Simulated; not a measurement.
# Al2H (doublet): B3LYP, wB97M-V over a scan of the distance Al1–H3, cc-pVDZ

Aim: run Al2H (doublet) with these functionals over a scan of the distance Al1–H3, and hold them against the top wave-function level at the same points.

Computed with an electronic-structure code, Gaussian basis. Level: cc-pVDZ, all electrons in the functionals.

Plan: B3LYP, wB97M-V, at 1.311 Å; 1.478 Å; 1.619 Å; 1.737 Å; 1.995 Å; 2.271 Å; 2.548 Å; 2.950 Å; 3.588 Å; 4.328 Å; 5.455 Å.

15 further runs of the same task are left out: 13 that didn't finish, 2 set aside as unsound or not needed.

## 1. The geometry

The geometry derives from a PBE0/def2-TZVP stationary point (not a proven minimum). One bond is set to the value named and the two fragments are kept rigid.

3 atoms, charge 0, spin multiplicity 2.

Atoms are counted from 1 here; the program's logs count them from 0.

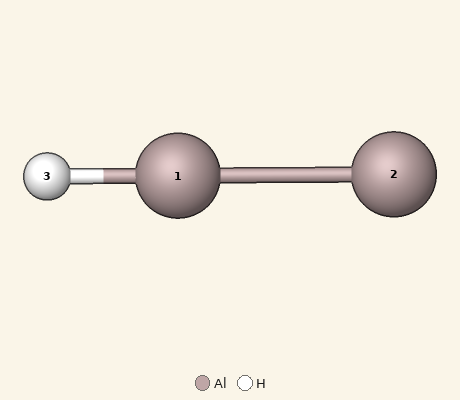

The geometry (aluminium light grey, hydrogen white); atoms are numbered from 1 in the order of the file.

No dispersion term is added; wB97M-V holds VV10 nonlocal correlation. B3LYP takes the VWN-RPA correlation.

The geometry shown and the zero of energy belong to the point 1.619 Å. The yardstick, UCCSDT(Q), and other wave-function levels (R restricted, U unrestricted, valence and pair active spaces) come from earlier runs.

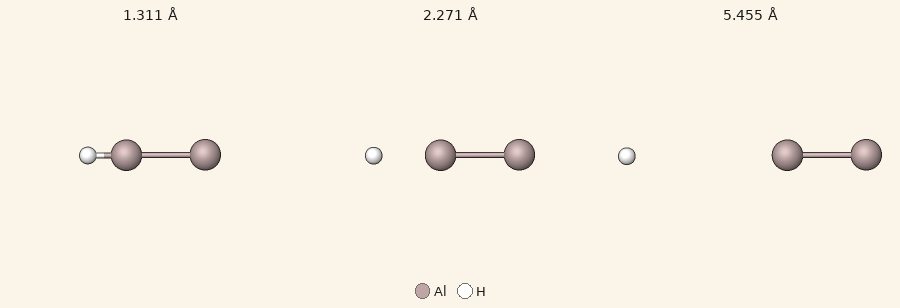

Three points of the scan; sticks are drawn by distance.

## 2. B3LYP, 1.311 Å

The input, in.yaml:

```yaml
crystal:
  periodic: [false, false, false]
  atoms:
    - {symbol: Al, position_ang: [0.000000, 0.000000, 0.455313]}
    - {symbol: Al, position_ang: [0.000000, 0.000000, -2.221625]}
    - {symbol: H, position_ang: [0.000000, 0.000000, 1.766313]}
basis:
  gaussian: {orbitals: cc-pVDZ}
magnetization: {spin_polarized: true, initial_magnetization: 1}
hamiltonian: {xc: {name: B3LYP}}
```

Launch:

```console
> dft run in.yaml --threads 1 --pin off --events-out ev --progress --plain --max-ram 2393MiB
```

The program printed:

```text
Functional definition: B3LYP
  name "B3LYP"
  cite "Stephens, Devlin, Chabalowski & Frisch, J. Phys. Chem. 98, 11623 (1994) doi:10.1021/j100096a001"
  cite "Becke, Phys. Rev. A 38, 3098 (1988) doi:10.1103/PhysRevA.38.3098"
  cite "Lee, Yang & Parr, Phys. Rev. B 37, 785 (1988) doi:10.1103/PhysRevB.37.785"
  cite "Vosko, Wilk & Nusair, Can. J. Phys. 58, 1200 (1980) doi:10.1139/p80-159"
  parameter a0 = 0.2
  parameter ax = 0.72
  parameter ac = 0.81
  exchange = (1 - a0 - ax)*slater_x + ax*b88_x + a0*exact_x
  correlation = (1 - ac)*vwn_rpa_c + ac*lyp_c
406 factors; integrals over basis functions are off by at most 1.3e-3 eV
mean field evaluation 1: about -13207.3844 eV, gradient 7.6e0 eV
mean field evaluation 2: about -13207.5903 eV, gradient 5.0e0 eV
mean field evaluation 4: about -13207.9386 eV, gradient 1.4e-1 eV
mean field evaluation 8: about -13207.9539 eV, gradient 2.3e-2 eV
mean field evaluation 16: about -13207.9539 eV, gradient 1.8e-5 eV
mean field evaluation 32: about -13207.4657 eV, gradient 2.1e0 eV
mean field -13207.95388035 eV, -485.3833524303 hartree, gradient 1.9e-5 eV, S^2 0.754554; 2 other end points of the search recorded, 0 dependent functions left out
reference -13207.95408600 eV, -485.3833599878 hartree; 14, 13 occupied and 27, 28 virtual orbitals, 406 factors
Total energy: -13207.95408600 eV, -485.3833599878 hartree
```

It took 1.3 s on 1 thread of Intel Xeon Platinum 8488C, shared host.

From the report: ⟨S²⟩ of the determinant 0.755 (pure doublet: 0.75).

## 3. B3LYP, 1.478 Å

The input, in.yaml:

```yaml
crystal:
  periodic: [false, false, false]
  atoms:
    - {symbol: Al, position_ang: [0.000000, 0.000000, 0.399646]}
    - {symbol: Al, position_ang: [0.000000, 0.000000, -2.277292]}
    - {symbol: H, position_ang: [0.000000, 0.000000, 1.877646]}
basis:
  gaussian: {orbitals: cc-pVDZ}
magnetization: {spin_polarized: true, initial_magnetization: 1}
hamiltonian: {xc: {name: B3LYP}}
```

The command is unchanged.

The program printed (excerpt; [...] marks lines left out):

```text
Functional definition: B3LYP
  name "B3LYP"
  cite "Stephens, Devlin, Chabalowski & Frisch, J. Phys. Chem. 98, 11623 (1994) doi:10.1021/j100096a001"
  cite "Becke, Phys. Rev. A 38, 3098 (1988) doi:10.1103/PhysRevA.38.3098"
  cite "Lee, Yang & Parr, Phys. Rev. B 37, 785 (1988) doi:10.1103/PhysRevB.37.785"
  cite "Vosko, Wilk & Nusair, Can. J. Phys. 58, 1200 (1980) doi:10.1139/p80-159"
[...]
406 factors; integrals over basis functions are off by at most 1.2e-3 eV
[...]
mean field -13208.66120586 eV, -485.4093461631 hartree, gradient 2.3e-5 eV, S^2 0.754467; 2 other end points of the search recorded, 0 dependent functions left out
reference -13208.66141292 eV, -485.4093537725 hartree; 14, 13 occupied and 27, 28 virtual orbitals, 406 factors
Total energy: -13208.66141292 eV, -485.4093537725 hartree
```

Wall time 1.1 s (1 thread of Intel Xeon Platinum 8488C, shared host).

From the report: ⟨S²⟩ of the determinant 0.754 (pure doublet: 0.75).

## 4. B3LYP, 1.619 Å

The input, in.yaml:

```yaml
crystal:
  periodic: [false, false, false]
  atoms:
    - {symbol: Al, position_ang: [0.000000, 0.000000, 0.352569]}
    - {symbol: Al, position_ang: [0.000000, 0.000000, -2.324369]}
    - {symbol: H, position_ang: [0.000000, 0.000000, 1.971799]}
basis:
  gaussian: {orbitals: cc-pVDZ}
magnetization: {spin_polarized: true, initial_magnetization: 1}
hamiltonian: {xc: {name: B3LYP}}
```

The command is unchanged.

The program printed (excerpt; [...] marks lines left out):

```text
Functional definition: B3LYP
  name "B3LYP"
  cite "Stephens, Devlin, Chabalowski & Frisch, J. Phys. Chem. 98, 11623 (1994) doi:10.1021/j100096a001"
  cite "Becke, Phys. Rev. A 38, 3098 (1988) doi:10.1103/PhysRevA.38.3098"
  cite "Lee, Yang & Parr, Phys. Rev. B 37, 785 (1988) doi:10.1103/PhysRevB.37.785"
  cite "Vosko, Wilk & Nusair, Can. J. Phys. 58, 1200 (1980) doi:10.1139/p80-159"
[...]
406 factors; integrals over basis functions are off by at most 1.0e-3 eV
[...]
mean field -13208.81181879 eV, -485.4148810862 hartree, gradient 2.8e-5 eV, S^2 0.754375; 2 other end points of the search recorded, 0 dependent functions left out
reference -13208.81202593 eV, -485.4148886986 hartree; 14, 13 occupied and 27, 28 virtual orbitals, 406 factors
Total energy: -13208.81202593 eV, -485.4148886986 hartree
```

Wall time 1.1 s (1 thread of Intel Xeon Platinum 8488C, shared host).

From the report: ⟨S²⟩ of the determinant 0.754 (pure doublet: 0.75).

## 5. B3LYP, 1.737 Å

The input, in.yaml:

```yaml
crystal:
  periodic: [false, false, false]
  atoms:
    - {symbol: Al, position_ang: [0.000000, 0.000000, 0.313313]}
    - {symbol: Al, position_ang: [0.000000, 0.000000, -2.363625]}
    - {symbol: H, position_ang: [0.000000, 0.000000, 2.050313]}
basis:
  gaussian: {orbitals: cc-pVDZ}
magnetization: {spin_polarized: true, initial_magnetization: 1}
hamiltonian: {xc: {name: B3LYP}}
```

Same command.

The program printed (excerpt; [...] marks lines left out):

```text
Functional definition: B3LYP
  name "B3LYP"
  cite "Stephens, Devlin, Chabalowski & Frisch, J. Phys. Chem. 98, 11623 (1994) doi:10.1021/j100096a001"
  cite "Becke, Phys. Rev. A 38, 3098 (1988) doi:10.1103/PhysRevA.38.3098"
  cite "Lee, Yang & Parr, Phys. Rev. B 37, 785 (1988) doi:10.1103/PhysRevB.37.785"
  cite "Vosko, Wilk & Nusair, Can. J. Phys. 58, 1200 (1980) doi:10.1139/p80-159"
[...]
406 factors; integrals over basis functions are off by at most 9.3e-4 eV
[...]
mean field -13208.75801782 eV, -485.4129039372 hartree, gradient 3.7e-5 eV, S^2 0.754279; 2 other end points of the search recorded, 0 dependent functions left out
reference -13208.75822613 eV, -485.4129115923 hartree; 14, 13 occupied and 27, 28 virtual orbitals, 406 factors
Total energy: -13208.75822613 eV, -485.4129115923 hartree
```

It took 1.1 s on 1 thread of Intel Xeon Platinum 8488C, shared host.

From the report: ⟨S²⟩ of the determinant 0.754 (pure doublet: 0.75).

From 1.619 Å: +0.054 eV.

## 6. B3LYP, 1.995 Å

The input, in.yaml:

```yaml
crystal:
  periodic: [false, false, false]
  atoms:
    - {symbol: Al, position_ang: [0.000000, 0.000000, 0.227313]}
    - {symbol: Al, position_ang: [0.000000, 0.000000, -2.449625]}
    - {symbol: H, position_ang: [0.000000, 0.000000, 2.222313]}
basis:
  gaussian: {orbitals: cc-pVDZ}
magnetization: {spin_polarized: true, initial_magnetization: 1}
hamiltonian: {xc: {name: B3LYP}}
```

Same command.

The program printed (excerpt; [...] marks lines left out):

```text
Functional definition: B3LYP
  name "B3LYP"
  cite "Stephens, Devlin, Chabalowski & Frisch, J. Phys. Chem. 98, 11623 (1994) doi:10.1021/j100096a001"
  cite "Becke, Phys. Rev. A 38, 3098 (1988) doi:10.1103/PhysRevA.38.3098"
  cite "Lee, Yang & Parr, Phys. Rev. B 37, 785 (1988) doi:10.1103/PhysRevB.37.785"
  cite "Vosko, Wilk & Nusair, Can. J. Phys. 58, 1200 (1980) doi:10.1139/p80-159"
[...]
406 factors; integrals over basis functions are off by at most 1.2e-3 eV
[...]
mean field -13208.35519665 eV, -485.3981005320 hartree, gradient 4.1e-5 eV, S^2 0.754011; 2 other end points of the search recorded, 0 dependent functions left out
reference -13208.35540490 eV, -485.3981081852 hartree; 14, 13 occupied and 27, 28 virtual orbitals, 406 factors
Total energy: -13208.35540490 eV, -485.3981081852 hartree
```

Wall time 1.1 s (1 thread of Intel Xeon Platinum 8488C, shared host).

From the report: ⟨S²⟩ of the determinant 0.754 (pure doublet: 0.75).

From 1.619 Å: +0.457 eV.

## 7. B3LYP, 2.271 Å

The input, in.yaml:

```yaml
crystal:
  periodic: [false, false, false]
  atoms:
    - {symbol: Al, position_ang: [0.000000, 0.000000, 0.135313]}
    - {symbol: Al, position_ang: [0.000000, 0.000000, -2.541625]}
    - {symbol: H, position_ang: [0.000000, 0.000000, 2.406313]}
basis:
  gaussian: {orbitals: cc-pVDZ}
magnetization: {spin_polarized: true, initial_magnetization: 1}
hamiltonian: {xc: {name: B3LYP}}
```

Same command.

The program printed (excerpt; [...] marks lines left out):

```text
Functional definition: B3LYP
  name "B3LYP"
  cite "Stephens, Devlin, Chabalowski & Frisch, J. Phys. Chem. 98, 11623 (1994) doi:10.1021/j100096a001"
  cite "Becke, Phys. Rev. A 38, 3098 (1988) doi:10.1103/PhysRevA.38.3098"
  cite "Lee, Yang & Parr, Phys. Rev. B 37, 785 (1988) doi:10.1103/PhysRevB.37.785"
  cite "Vosko, Wilk & Nusair, Can. J. Phys. 58, 1200 (1980) doi:10.1139/p80-159"
[...]
406 factors; integrals over basis functions are off by at most 1.1e-3 eV
[...]
mean field -13207.77556004 eV, -485.3767992796 hartree, gradient 1.0e-5 eV, S^2 0.753778; 4 other end points of the search recorded, 0 dependent functions left out
reference -13207.77577063 eV, -485.3768070185 hartree; 14, 13 occupied and 27, 28 virtual orbitals, 406 factors
Total energy: -13207.77577063 eV, -485.3768070185 hartree
```

Wall time 1.2 s (1 thread of Intel Xeon Platinum 8488C, shared host).

From the report: ⟨S²⟩ of the determinant 0.754 (pure doublet: 0.75).

From 1.619 Å: +1.036 eV.

## 8. B3LYP, 2.548 Å

The input, in.yaml:

```yaml
crystal:
  periodic: [false, false, false]
  atoms:
    - {symbol: Al, position_ang: [0.000000, 0.000000, 0.042979]}
    - {symbol: Al, position_ang: [0.000000, 0.000000, -2.633959]}
    - {symbol: H, position_ang: [0.000000, 0.000000, 2.590979]}
basis:
  gaussian: {orbitals: cc-pVDZ}
magnetization: {spin_polarized: true, initial_magnetization: 1}
hamiltonian: {xc: {name: B3LYP}}
```

Launched as before.

The program printed (excerpt; [...] marks lines left out):

```text
Functional definition: B3LYP
  name "B3LYP"
  cite "Stephens, Devlin, Chabalowski & Frisch, J. Phys. Chem. 98, 11623 (1994) doi:10.1021/j100096a001"
  cite "Becke, Phys. Rev. A 38, 3098 (1988) doi:10.1103/PhysRevA.38.3098"
  cite "Lee, Yang & Parr, Phys. Rev. B 37, 785 (1988) doi:10.1103/PhysRevB.37.785"
  cite "Vosko, Wilk & Nusair, Can. J. Phys. 58, 1200 (1980) doi:10.1139/p80-159"
[...]
406 factors; integrals over basis functions are off by at most 9.4e-4 eV
[...]
mean field -13207.20441629 eV, -485.3558101339 hartree, gradient 8.0e-6 eV, S^2 0.768587; 6 other end points of the search recorded, 0 dependent functions left out
reference -13207.20462900 eV, -485.3558179511 hartree; 14, 13 occupied and 27, 28 virtual orbitals, 406 factors
Total energy: -13207.20462900 eV, -485.3558179511 hartree
```

Wall time 1.7 s (1 thread of Intel Xeon Platinum 8488C, shared host).

From the report: ⟨S²⟩ of the determinant 0.769 (pure doublet: 0.75).

From 1.619 Å: +1.607 eV.

## 9. B3LYP, 2.950 Å

The input, in.yaml:

```yaml
crystal:
  periodic: [false, false, false]
  atoms:
    - {symbol: Al, position_ang: [0.000000, 0.000000, -0.091021]}
    - {symbol: Al, position_ang: [0.000000, 0.000000, -2.767959]}
    - {symbol: H, position_ang: [0.000000, 0.000000, 2.858979]}
basis:
  gaussian: {orbitals: cc-pVDZ}
magnetization: {spin_polarized: true, initial_magnetization: 1}
hamiltonian: {xc: {name: B3LYP}}
```

Launched as before.

The program printed (excerpt; [...] marks lines left out):

```text
Functional definition: B3LYP
  name "B3LYP"
  cite "Stephens, Devlin, Chabalowski & Frisch, J. Phys. Chem. 98, 11623 (1994) doi:10.1021/j100096a001"
  cite "Becke, Phys. Rev. A 38, 3098 (1988) doi:10.1103/PhysRevA.38.3098"
  cite "Lee, Yang & Parr, Phys. Rev. B 37, 785 (1988) doi:10.1103/PhysRevB.37.785"
  cite "Vosko, Wilk & Nusair, Can. J. Phys. 58, 1200 (1980) doi:10.1139/p80-159"
[...]
406 factors; integrals over basis functions are off by at most 7.8e-4 eV
[...]
mean field -13206.62946177 eV, -485.3346809450 hartree, gradient 1.6e-5 eV, S^2 1.233531; 14 other end points of the search recorded, 0 dependent functions left out
reference -13206.62968110 eV, -485.3346890054 hartree; 14, 13 occupied and 27, 28 virtual orbitals, 406 factors
Total energy: -13206.62968110 eV, -485.3346890054 hartree
```

Run time: 3.9 s. Hardware: 1 thread of Intel Xeon Platinum 8488C, shared host.

From the report: ⟨S²⟩ of the determinant 1.234 (pure doublet: 0.75).

From 1.619 Å: +2.182 eV.

## 10. B3LYP, 3.588 Å

The input, in.yaml:

```yaml
crystal:
  periodic: [false, false, false]
  atoms:
    - {symbol: Al, position_ang: [0.000000, 0.000000, -0.303687]}
    - {symbol: Al, position_ang: [0.000000, 0.000000, -2.980625]}
    - {symbol: H, position_ang: [0.000000, 0.000000, 3.284313]}
basis:
  gaussian: {orbitals: cc-pVDZ}
magnetization: {spin_polarized: true, initial_magnetization: 1}
hamiltonian: {xc: {name: B3LYP}}
```

The command is unchanged.

The program printed (excerpt; [...] marks lines left out):

```text
Functional definition: B3LYP
  name "B3LYP"
  cite "Stephens, Devlin, Chabalowski & Frisch, J. Phys. Chem. 98, 11623 (1994) doi:10.1021/j100096a001"
  cite "Becke, Phys. Rev. A 38, 3098 (1988) doi:10.1103/PhysRevA.38.3098"
  cite "Lee, Yang & Parr, Phys. Rev. B 37, 785 (1988) doi:10.1103/PhysRevB.37.785"
  cite "Vosko, Wilk & Nusair, Can. J. Phys. 58, 1200 (1980) doi:10.1139/p80-159"
[...]
406 factors; integrals over basis functions are off by at most 6.9e-4 eV
[...]
mean field -13206.25813881 eV, -485.3210350782 hartree, gradient 5.1e-6 eV, S^2 1.581000; 13 other end points of the search recorded, 0 dependent functions left out
reference -13206.25837441 eV, -485.3210437361 hartree; 14, 13 occupied and 27, 28 virtual orbitals, 406 factors
Total energy: -13206.25837441 eV, -485.3210437361 hartree
```

Wall time 4.4 s (1 thread of Intel Xeon Platinum 8488C, shared host).

From the report: ⟨S²⟩ of the determinant 1.581 (pure doublet: 0.75). The determinant is far from a pure spin state, so its energy mixes those of several spin states (harmless only where they are near-degenerate, as at dissociation).

From 1.619 Å: +2.554 eV.

## 11. B3LYP, 4.328 Å

The input, in.yaml:

```yaml
crystal:
  periodic: [false, false, false]
  atoms:
    - {symbol: Al, position_ang: [0.000000, 0.000000, -0.550354]}
    - {symbol: Al, position_ang: [0.000000, 0.000000, -3.227292]}
    - {symbol: H, position_ang: [0.000000, 0.000000, 3.777646]}
basis:
  gaussian: {orbitals: cc-pVDZ}
magnetization: {spin_polarized: true, initial_magnetization: 1}
hamiltonian: {xc: {name: B3LYP}}
```

Launched as before.

The program printed (excerpt; [...] marks lines left out):

```text
Functional definition: B3LYP
  name "B3LYP"
  cite "Stephens, Devlin, Chabalowski & Frisch, J. Phys. Chem. 98, 11623 (1994) doi:10.1021/j100096a001"
  cite "Becke, Phys. Rev. A 38, 3098 (1988) doi:10.1103/PhysRevA.38.3098"
  cite "Lee, Yang & Parr, Phys. Rev. B 37, 785 (1988) doi:10.1103/PhysRevB.37.785"
  cite "Vosko, Wilk & Nusair, Can. J. Phys. 58, 1200 (1980) doi:10.1139/p80-159"
[...]
407 factors; integrals over basis functions are off by at most 6.9e-4 eV
[...]
mean field -13206.12988008 eV, -485.3163216567 hartree, gradient 1.8e-6 eV, S^2 1.719836; 27 other end points of the search recorded, 0 dependent functions left out
reference -13206.13012419 eV, -485.3163306274 hartree; 14, 13 occupied and 27, 28 virtual orbitals, 407 factors
Total energy: -13206.13012419 eV, -485.3163306274 hartree
```

Run time: 12 s. Hardware: 1 thread of Intel Xeon Platinum 8488C, shared host.

From the report: ⟨S²⟩ of the determinant 1.720 (pure doublet: 0.75). The determinant is far from a pure spin state, so its energy mixes those of several spin states (harmless only where they are near-degenerate, as at dissociation).

From 1.619 Å: +2.682 eV.

## 12. B3LYP, 5.455 Å

The input, in.yaml:

```yaml
crystal:
  periodic: [false, false, false]
  atoms:
    - {symbol: Al, position_ang: [0.000000, 0.000000, -0.926021]}
    - {symbol: Al, position_ang: [0.000000, 0.000000, -3.602959]}
    - {symbol: H, position_ang: [0.000000, 0.000000, 4.528979]}
basis:
  gaussian: {orbitals: cc-pVDZ}
magnetization: {spin_polarized: true, initial_magnetization: 1}
hamiltonian: {xc: {name: B3LYP}}
```

Launched as before.

The program printed (excerpt; [...] marks lines left out):

```text
Functional definition: B3LYP
  name "B3LYP"
  cite "Stephens, Devlin, Chabalowski & Frisch, J. Phys. Chem. 98, 11623 (1994) doi:10.1021/j100096a001"
  cite "Becke, Phys. Rev. A 38, 3098 (1988) doi:10.1103/PhysRevA.38.3098"
  cite "Lee, Yang & Parr, Phys. Rev. B 37, 785 (1988) doi:10.1103/PhysRevB.37.785"
  cite "Vosko, Wilk & Nusair, Can. J. Phys. 58, 1200 (1980) doi:10.1139/p80-159"
[...]
406 factors; integrals over basis functions are off by at most 7.1e-4 eV
[...]
mean field -13206.09923336 eV, -485.3151954105 hartree, gradient 2.0e-6 eV, S^2 1.753938; 24 other end points of the search recorded, 0 dependent functions left out
reference -13206.09949808 eV, -485.3152051386 hartree; 14, 13 occupied and 27, 28 virtual orbitals, 406 factors
Total energy: -13206.09949808 eV, -485.3152051386 hartree
```

Run time: 14 s. Hardware: 1 thread of Intel Xeon Platinum 8488C, shared host.

From the report: ⟨S²⟩ of the determinant 1.754 (pure doublet: 0.75). The determinant is far from a pure spin state, so its energy mixes those of several spin states (harmless only where they are near-degenerate, as at dissociation).

From 1.619 Å: +2.713 eV.

## 13. wB97M-V, 1.311 Å

The input, in.yaml:

```yaml
crystal:
  periodic: [false, false, false]
  atoms:
    - {symbol: Al, position_ang: [0.000000, 0.000000, 0.455313]}
    - {symbol: Al, position_ang: [0.000000, 0.000000, -2.221625]}
    - {symbol: H, position_ang: [0.000000, 0.000000, 1.766313]}
basis:
  gaussian: {orbitals: cc-pVDZ}
magnetization: {spin_polarized: true, initial_magnetization: 1}
hamiltonian: {xc: {name: wB97M-V}}
output: {orbitals: {seedname: orbitals}}
```

Launched as before.

The program printed (excerpt; [...] marks lines left out):

```text
Functional definition: wB97M-V
  name "wB97M-V"
  cite "Mardirossian & Head-Gordon, J. Chem. Phys. 144, 214110 (2016) doi:10.1063/1.4952647"
  cite "Becke, J. Chem. Phys. 107, 8554 (1997) doi:10.1063/1.475007"
  cite "Vydrov & Van Voorhis, J. Chem. Phys. 133, 244103 (2010) doi:10.1063/1.3521275"
  # Of w^i u^j: cxij and so on, Table III.
[...]
  gx(w, u) = 1 - cx + cx01*u + cx10*w
  gss(w, u) = css00 + css04*u^4 + css10*w + css20*w^2 + css43*w^4*u^3
  gos(w, u) = cos00 + cos10*w + (cos20 + cos21*u)*w^2 + (cos60 + cos61*u)*w^6
[...]
      + integral(e_c_pw_mod_opposite_spin*gos(b97_w_opposite, b97_u_opposite)) + vv10(b, c)
406 factors; integrals over basis functions are off by at most 1.3e-3 eV
151 factors; integrals over basis functions are off by at most 2.3e-5 eV
[...]
mean field -13205.80939441 eV, -485.3045440254 hartree, gradient 9.9e-6 eV, S^2 0.751094; 1 other end points of the search recorded, 0 dependent functions left out
reference -13205.80943133 eV, -485.3045453821 hartree; 14, 13 occupied and 27, 28 virtual orbitals, 406 factors
Total energy: -13205.80943133 eV, -485.3045453821 hartree
```

Wall time 3.7 s (1 thread of Intel Xeon Platinum 8488C, shared host).

From the report: ⟨S²⟩ of the determinant 0.751 (pure doublet: 0.75).

## 14. wB97M-V, 1.478 Å

The input, in.yaml:

```yaml
crystal:
  periodic: [false, false, false]
  atoms:
    - {symbol: Al, position_ang: [0.000000, 0.000000, 0.399646]}
    - {symbol: Al, position_ang: [0.000000, 0.000000, -2.277292]}
    - {symbol: H, position_ang: [0.000000, 0.000000, 1.877646]}
basis:
  gaussian: {orbitals: cc-pVDZ}
magnetization: {spin_polarized: true, initial_magnetization: 1}
hamiltonian: {xc: {name: wB97M-V}}
output: {orbitals: {seedname: orbitals}}
```

The command is unchanged.

The program printed (excerpt; [...] marks lines left out):

```text
Functional definition: wB97M-V
  name "wB97M-V"
  cite "Mardirossian & Head-Gordon, J. Chem. Phys. 144, 214110 (2016) doi:10.1063/1.4952647"
  cite "Becke, J. Chem. Phys. 107, 8554 (1997) doi:10.1063/1.475007"
  cite "Vydrov & Van Voorhis, J. Chem. Phys. 133, 244103 (2010) doi:10.1063/1.3521275"
  # Of w^i u^j: cxij and so on, Table III.
[...]
  gx(w, u) = 1 - cx + cx01*u + cx10*w
  gss(w, u) = css00 + css04*u^4 + css10*w + css20*w^2 + css43*w^4*u^3
  gos(w, u) = cos00 + cos10*w + (cos20 + cos21*u)*w^2 + (cos60 + cos61*u)*w^6
[...]
      + integral(e_c_pw_mod_opposite_spin*gos(b97_w_opposite, b97_u_opposite)) + vv10(b, c)
406 factors; integrals over basis functions are off by at most 1.2e-3 eV
151 factors; integrals over basis functions are off by at most 2.2e-5 eV
[...]
mean field -13206.50641167 eV, -485.3301589373 hartree, gradient 1.8e-5 eV, S^2 0.750991; 1 other end points of the search recorded, 0 dependent functions left out
reference -13206.50644885 eV, -485.3301603036 hartree; 14, 13 occupied and 27, 28 virtual orbitals, 406 factors
Total energy: -13206.50644885 eV, -485.3301603036 hartree
```

Wall time 3.3 s (1 thread of Intel Xeon Platinum 8488C, shared host).

From the report: ⟨S²⟩ of the determinant 0.751 (pure doublet: 0.75).

(Continued in part 2 of 2.)
